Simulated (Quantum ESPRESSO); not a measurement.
## PbS (Galena): pressure against volume, fitted and tested on a withheld row

The database entry behind the starting cell differs from later determinations by our own check (about 0.1 % short), so it need not match the best structure at ambient conditions.

System: PbS (Galena), 1 Pb and 1 S in the cell, space group Fm-3m. From the study “PbS (Galena): zone-centre phonons”.

Method: DFT PBE, scalar-relativistic, plane waves, PseudoDojo norm-conserving pseudopotentials (Quantum ESPRESSO 7.5). Settings shared by all rows: cutoff 68 Ry, 12×12×12 k-mesh, fixed occupations, SCF threshold 1.00e-12 Ry. Spin-orbit coupling is left out, which can matter for the heavy elements here.

Each row is one run; the cell is scaled evenly and the fractional positions agree within 0.0002.

Computed values, one withheld (times on 4 MPI ranks of Arm Neoverse V1, shared host):

| volume (Å³/atom) | pressure (GPa) | time |
| --- | --- | --- |
| 25.499 | 3.753 | 22 s |
| 26.312 | 1.730 | 20 s |
| 27.126 | ? | 20 s |
| 27.94 | -1.459 | 23 s |
| 28.754 | -2.708 | 23 s |

Q: Choose a law, fit it, and give the withheld pressure (volume = 27.126 Å³/atom).

**Law.** The bulk modulus is B = −dP/d ln V, and it changes with volume, so the pressure is fitted as a parabola in u = ln(V/27.126). In symbols, P = c0 + c1 u + c2 u², with pressure in GPa.

**Fit.** Least squares on 4 rows gives c0 = 0.0060357, c1 = -53.2935 and c2 = 116.741.

| volume (Å³/atom) | u | computed | fit | computed − fit |
| --- | --- | --- | --- | --- |
| 25.499 | -0.061853 | 3.753 | 3.7491 | 0.0039 |
| 26.312 | -0.030468 | 1.730 | 1.7381 | -0.0081 |
| 27.94 | 0.029567 | -1.459 | -1.4676 | 0.0086 |
| 28.754 | 0.058284 | -2.708 | -2.7036 | -0.0044 |

At V = 27.126, where u = 0, the slope gives B = −dP/d ln V = 53.3 GPa. The fit crosses zero pressure at u = 1.1e-4, V = 27.13 Å³/atom.

**Prediction.** At volume = 27.126 Å³/atom, u = 0, so the law predicts 0.0060 GPa. The computed value is 0.007 GPa, 0.0010 above the prediction. The row lies between fitted rows, so this is an interpolation.

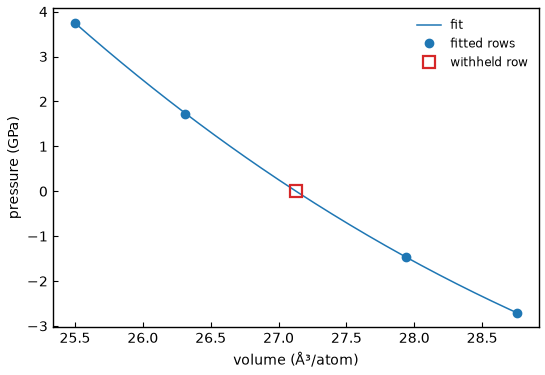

The rows, the fitted law and the withheld row.

[Hosts, paths, dates, database ids (printed as entryN), source tags and the programs' standing remarks are cut or masked in the printed files.]
